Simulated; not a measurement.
# Relaxation around a P vacancy in CdP₂

A P vacancy in CdP₂, a crystal with space group Pna2₁: neutral, in a supercell of 71 atoms whose total spin moment was set to 1 μB. The atoms were relaxed with PBEsol.

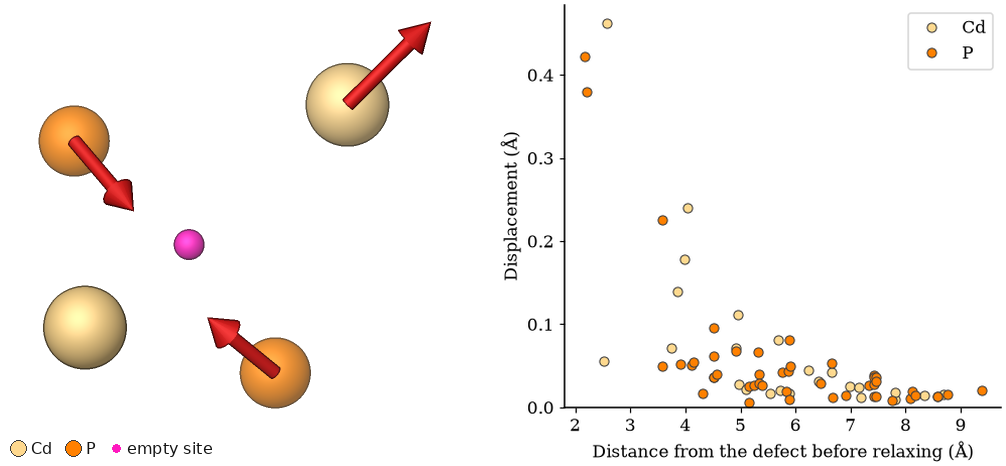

Left: the surroundings of the defect before relaxing, with arrows 3 times as long as the displacements. Right: how far each atom moves.

The nearest neighbours of the empty site are two P. Their distance from it shrinks from 2.19 to 1.80 Å on average. The largest displacement is 0.46 Å; beyond 5.4 Å, half the shortest distance between a defect and its periodic image, no atom moves by more than 0.09 Å.

Measured cost: 4.9 min on 8 threads of Arm Neoverse V1, shared host (relaxation of atoms, PBEsol, spin-polarised, Cd24P47, 71 atoms, k-mesh 1×1×1, cutoff 420 eV).
